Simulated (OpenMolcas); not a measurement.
**Run report: Cr²⁺, multiconfigurational calculation**

System: Cr²⁺, among 6 point charges of −2.2 e at 2.11 Å, tetragonal octahedron (D4h), axial distortion 1.03, whose field is part of the energies.
Method: state-averaged SS-CASPT2, IPEA shift 0.25, imaginary shift 0.1 hartree, closed shells 3s 3p correlated, active space 4 electrons in the shell 3d, basis ANO-RCC-VDZP, DKH2 scalar Hamiltonian, spin-orbit coupling by RASSI with atomic mean-field integrals (OpenMolcas).

## The input
```
&GATEWAY
Coord
1

Cr 0.0 0.0 0.0
Basis=ANO-RCC-VDZP
Group=XYZ
NoMove
AngMom=0.0 0.0 0.0
AMFI
XField
3 Angstrom 0
2.110000 0.000000 0.000000 -2.200000
0.000000 2.110000 0.000000 -2.200000
0.000000 0.000000 2.173300 -2.200000
&SEWARD
&RASSCF
FileOrb=start.orb
Symmetry=1
Spin=5
nActEl=4 0 0
Inactive=3 6
Ras2=5 0
CIRoot=5 5 1
SDav=5
CIMx=300
Iter=120 100
PrWF=0.3
OrbListing=Nothing
MaxOrb=0
>>> COPY $Project.JobIph JOB001
&RASSCF
FileOrb=start.orb
Symmetry=1
Spin=3
nActEl=4 0 0
Inactive=3 6
Ras2=5 0
CIRoot=45 45 1
SDav=45
CIMx=300
Iter=120 100
PrWF=0.3
OrbListing=Nothing
MaxOrb=0
>>> COPY $Project.JobIph JOB002
&RASSCF
FileOrb=start.orb
Symmetry=1
Spin=1
nActEl=4 0 0
Inactive=3 6
Ras2=5 0
CIRoot=50 50 1
SDav=50
CIMx=300
Iter=120 100
PrWF=0.3
OrbListing=Nothing
MaxOrb=0
>>> COPY $Project.JobIph JOB003
&RASSI
NrOfJobIphs=3 5 45 50
1 2 3 4 5
1 2 3 4 5 6 7 8 9 10 11 12 13 14 15 16 17 18 19 20 21 22 23 24 25 26 27
28 29 30 31 32 33 34 35 36 37 38 39 40 41 42 43 44 45
1 2 3 4 5 6 7 8 9 10 11 12 13 14 15 16 17 18 19 20 21 22 23 24 25 26 27
28 29 30 31 32 33 34 35 36 37 38 39 40 41 42 43 44 45 46 47 48 49 50
IphNames
JOB001
JOB002
JOB003
EJob
SpinOrbit
DIPRint=1.0
SOCoupling=1000.0
Subsets=2
Property=9
'ANGMOM' 1 'ANGMOM' 2 'ANGMOM' 3 'MLTPL  1' 1 'MLTPL  1' 2 'MLTPL  1' 3
'AMFI' 1 'AMFI' 2 'AMFI' 3
SOProperty=3
'ANGMOM' 1 'ANGMOM' 2 'ANGMOM' 3
>>> COPY JOB001 $Project.JobIph
&CASPT2
Multistate=5 1 2 3 4 5
NoMult
Frozen=2 3
IPEA=0.25
Imaginary=0.1
MaxIter=60
WThr=0.0 0.3 0.05
PrWF=0.5
NoMix
>>> COPY JOB002 $Project.JobIph
&CASPT2
Multistate=45 1 2 3 4 5 6 7 8 9 10 11 12 13 14 15 16 17 18 19 20 21 22
23 24 25 26 27 28 29 30 31 32 33 34 35 36 37 38 39 40 41 42 43 44 45
NoMult
Frozen=2 3
IPEA=0.25
Imaginary=0.1
MaxIter=60
WThr=0.0 0.3 0.05
PrWF=0.5
NoMix
>>> COPY JOB003 $Project.JobIph
&CASPT2
Multistate=50 1 2 3 4 5 6 7 8 9 10 11 12 13 14 15 16 17 18 19 20 21 22
23 24 25 26 27 28 29 30 31 32 33 34 35 36 37 38 39 40 41 42 43 44 45 46
47 48 49 50
NoMult
Frozen=2 3
IPEA=0.25
Imaginary=0.1
MaxIter=60
WThr=0.0 0.3 0.05
PrWF=0.5
NoMix
```

The file start.orb holds starting orbitals from an earlier step. A driver script formed the levels outside the program, from RASSI's spin-orbit matrix and the CASPT2 energies (for multi-state variants, the effective Hamiltonian), averaged over the components of each term or state. The log and the time are those of the CASPT2 step.

Launched with:
```bash
OMP_NUM_THREADS=1 MOLCAS_MEM=1689 MOLCAS_PROJECT=a pymolcas a.inp > a.log  # once for each step of the input, in one work folder
```

## Log (extracts)
```
--- CASPT2 ---
Orbital specifications:
      -----------------------

      Symmetry species                           1   2
                                                ag  au
      Frozen orbitals                            2   3
      Inactive orbitals                          1   3
      Active orbitals                            5   0
      Secondary orbitals                         7  13
      Deleted orbitals                           0   0
      Number of basis functions                 15  19
Type of calculation                        SS-CASPT2
      Fock operator                              state-specific
      IPEA shift                                 0.25
      Real shift                                 0.00
      Imaginary shift                            0.10
      The input orbitals will be transformed to quasi-canonical
Reference energy:       -1055.4453816050
      E2 (Non-variational):      -0.3052295550
      Shift correction:          -0.0001452054
      E2 (Variational):          -0.3053747603
      Total energy:           -1055.7507563653
      Residual norm:              0.0000002341
      Reference weight:           0.94552
      Contributions to the CASPT2 correlation energy
      Active & Virtual Only:         -0.0454235599
      One Inactive Excited:          -0.1429411395
      Two Inactive Excited:          -0.1168648556
Reference energy:       -1055.4389349124
      E2 (Non-variational):      -0.3045583151
      Shift correction:          -0.0001371633
      E2 (Variational):          -0.3046954784
      Total energy:           -1055.7436303908
      Residual norm:              0.0000000826
      Reference weight:           0.94592
      Contributions to the CASPT2 correlation energy
      Active & Virtual Only:         -0.0449971146
      One Inactive Excited:          -0.1427681149
      Two Inactive Excited:          -0.1167930856
::    CASPT2 Root  1     Total energy:  -1055.75075637
::    CASPT2 Root  2     Total energy:  -1055.74363039
::    CASPT2 Root  3     Total energy:  -1055.71639740
::    CASPT2 Root  4     Total energy:  -1055.71269562
::    CASPT2 Root  5     Total energy:  -1055.71269562
--- CASPT2 ---
Orbital specifications:
      -----------------------

      Symmetry species                           1   2
                                                ag  au
      Frozen orbitals                            2   3
      Inactive orbitals                          1   3
      Active orbitals                            5   0
      Secondary orbitals                         7  13
      Deleted orbitals                           0   0
      Number of basis functions                 15  19
Type of calculation                        SS-CASPT2
      Fock operator                              state-specific
      IPEA shift                                 0.25
      Real shift                                 0.00
      Imaginary shift                            0.10
      The input orbitals will be transformed to quasi-canonical
Reference energy:       -1055.3745394188
      E2 (Non-variational):      -0.3126812603
      Shift correction:          -0.0001601402
      E2 (Variational):          -0.3128414005
      Total energy:           -1055.6873808193
      Residual norm:              0.0000001223
      Reference weight:           0.94389
      Contributions to the CASPT2 correlation energy
      Active & Virtual Only:         -0.0509132308
      One Inactive Excited:          -0.1438179719
      Two Inactive Excited:          -0.1179500576
Reference energy:       -1055.3745394188
      E2 (Non-variational):      -0.3126812936
      Shift correction:          -0.0001601405
      E2 (Variational):          -0.3128414341
      Total energy:           -1055.6873808529
      Residual norm:              0.0000001223
      Reference weight:           0.94389
      Contributions to the CASPT2 correlation energy
      Active & Virtual Only:         -0.0509132667
      One Inactive Excited:          -0.1438179693
      Two Inactive Excited:          -0.1179500576
::    CASPT2 Root  1     Total energy:  -1055.68738082
::    CASPT2 Root  2     Total energy:  -1055.68738085
::    CASPT2 Root  3     Total energy:  -1055.68517204
::    CASPT2 Root  4     Total energy:  -1055.66688960
::    CASPT2 Root  5     Total energy:  -1055.66417602
::    CASPT2 Root  6     Total energy:  -1055.67080088
::    CASPT2 Root  7     Total energy:  -1055.66566599
::    CASPT2 Root  8     Total energy:  -1055.66566596
::    CASPT2 Root  9     Total energy:  -1055.66315451
::    CASPT2 Root 10     Total energy:  -1055.66315454
::    CASPT2 Root 11     Total energy:  -1055.66347821
::    CASPT2 Root 12     Total energy:  -1055.65982256
::    CASPT2 Root 13     Total energy:  -1055.65423866
::    CASPT2 Root 14     Total energy:  -1055.63687881
::    CASPT2 Root 15     Total energy:  -1055.63447388
::    CASPT2 Root 16     Total energy:  -1055.63447389
::    CASPT2 Root 17     Total energy:  -1055.64183345
::    CASPT2 Root 18     Total energy:  -1055.63230497
::    CASPT2 Root 19     Total energy:  -1055.63835984
::    CASPT2 Root 20     Total energy:  -1055.62807306
::    CASPT2 Root 21     Total energy:  -1055.62807307
::    CASPT2 Root 22     Total energy:  -1055.62651261
::    CASPT2 Root 23     Total energy:  -1055.62651262
::    CASPT2 Root 24     Total energy:  -1055.61864244
::    CASPT2 Root 25     Total energy:  -1055.60650549
::    CASPT2 Root 26     Total energy:  -1055.60650551
::    CASPT2 Root 27     Total energy:  -1055.60645285
::    CASPT2 Root 28     Total energy:  -1055.59783641
::    CASPT2 Root 29     Total energy:  -1055.61552721
::    CASPT2 Root 30     Total energy:  -1055.59640520
--- CASPT2 ---
Orbital specifications:
      -----------------------

      Symmetry species                           1   2
                                                ag  au
      Frozen orbitals                            2   3
      Inactive orbitals                          1   3
      Active orbitals                            5   0
      Secondary orbitals                         7  13
      Deleted orbitals                           0   0
      Number of basis functions                 15  19
Type of calculation                        SS-CASPT2
      Fock operator                              state-specific
      IPEA shift                                 0.25
      Real shift                                 0.00
      Imaginary shift                            0.10
      The input orbitals will be transformed to quasi-canonical
Reference energy:       -1055.3310838055
      E2 (Non-variational):      -0.3190211662
      Shift correction:          -0.0001601757
      E2 (Variational):          -0.3191813419
      Total energy:           -1055.6502651474
      Residual norm:              0.0000003542
      Reference weight:           0.94193
      Contributions to the CASPT2 correlation energy
      Active & Virtual Only:         -0.0528274343
      One Inactive Excited:          -0.1480208766
      Two Inactive Excited:          -0.1181728552
Reference energy:       -1055.3310838055
      E2 (Non-variational):      -0.3190211297
      Shift correction:          -0.0001601755
      E2 (Variational):          -0.3191813052
      Total energy:           -1055.6502651107
      Residual norm:              0.0000003542
      Reference weight:           0.94193
      Contributions to the CASPT2 correlation energy
      Active & Virtual Only:         -0.0528274060
      One Inactive Excited:          -0.1480208685
      Two Inactive Excited:          -0.1181728552
::    CASPT2 Root  1     Total energy:  -1055.65026515
::    CASPT2 Root  2     Total energy:  -1055.65026511
::    CASPT2 Root  3     Total energy:  -1055.64583264
::    CASPT2 Root  4     Total energy:  -1055.64870825
::    CASPT2 Root  5     Total energy:  -1055.64338857
::    CASPT2 Root  6     Total energy:  -1055.63969277
::    CASPT2 Root  7     Total energy:  -1055.62961186
::    CASPT2 Root  8     Total energy:  -1055.62961185
::    CASPT2 Root  9     Total energy:  -1055.62561364
::    CASPT2 Root 10     Total energy:  -1055.62538680
::    CASPT2 Root 11     Total energy:  -1055.62571913
::    CASPT2 Root 12     Total energy:  -1055.62378894
::    CASPT2 Root 13     Total energy:  -1055.62378894
::    CASPT2 Root 14     Total energy:  -1055.60955815
::    CASPT2 Root 15     Total energy:  -1055.61124754
::    CASPT2 Root 16     Total energy:  -1055.59223703
::    CASPT2 Root 17     Total energy:  -1055.59159368
::    CASPT2 Root 18     Total energy:  -1055.59159368
::    CASPT2 Root 19     Total energy:  -1055.59516056
::    CASPT2 Root 20     Total energy:  -1055.59341506
::    CASPT2 Root 21     Total energy:  -1055.58865238
::    CASPT2 Root 22     Total energy:  -1055.56460800
::    CASPT2 Root 23     Total energy:  -1055.56440413
::    CASPT2 Root 24     Total energy:  -1055.56440412
::    CASPT2 Root 25     Total energy:  -1055.57007880
::    CASPT2 Root 26     Total energy:  -1055.56639253
::    CASPT2 Root 27     Total energy:  -1055.56639254
::    CASPT2 Root 28     Total energy:  -1055.55956626
::    CASPT2 Root 29     Total energy:  -1055.55806473
::    CASPT2 Root 30     Total energy:  -1055.55806474
```

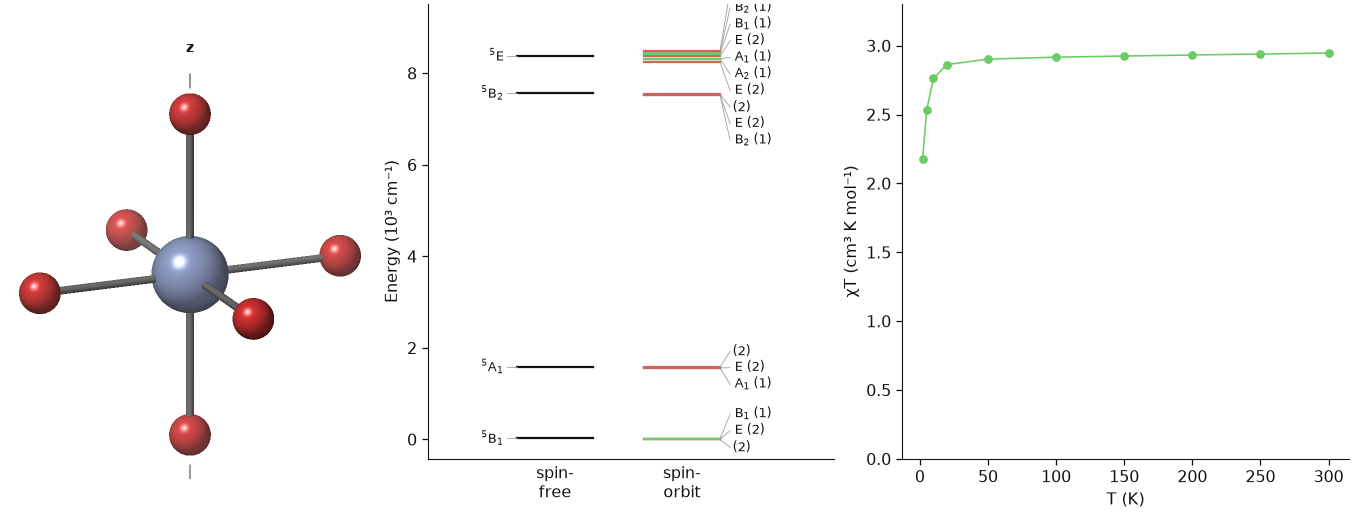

Fig. 1: Cr²⁺ (3d⁴) among 6 point charges of −2.2 e at 2.11 Å, arranged as: tetragonal octahedron (D4h), axial distortion 1.03, with its levels and susceptibility. Labels give the representation in O, Td, D4 or D3 as the site allows (double group for half-integer spin) where it could be assigned and, in brackets, the degeneracy; spin-free states, where drawn, share the zero of the spin-orbit levels. Powder susceptibility by Van Vleck's formula. The ground level is doubly degenerate, 100 % from states of spin multiplicity 5. Its principal g values are 0.00, 0.00 and 7.73, easy-axis. The next level lies at 9.0 cm⁻¹ (E). The lowest spin-free state is ⁵B₁, from the free-ion D term; of the same spin there follow at 1,560 cm⁻¹ (⁵A₁), 7,540 cm⁻¹ (⁵B₂) and 8,350 cm⁻¹ (⁵E) above it. χT is 2.18 cm³ K mol⁻¹ at 2 K and 2.95 at 300 K, an effective moment of 4.86 μB.

## Results in brief

- outcome: converged
- energy of the lowest spin-free term: −1055.75076 hartree
- energy of the lowest spin-orbit level: −1055.75086 hartree
- CASPT2 correlation energy: −0.3054 hartree
- largest spread among components of a term: 0.0 cm⁻¹
- lowest reference weight: 0.924
- hardware: 1 thread of Arm Neoverse V2, 240 GiB of memory available, shared host
- wall time: 6 s
- peak memory: 0.35 GiB

## Notes

Limits: point charges lack covalency, field too small at true ligand charges; small active space favours high spin, ground spin may be wrong.
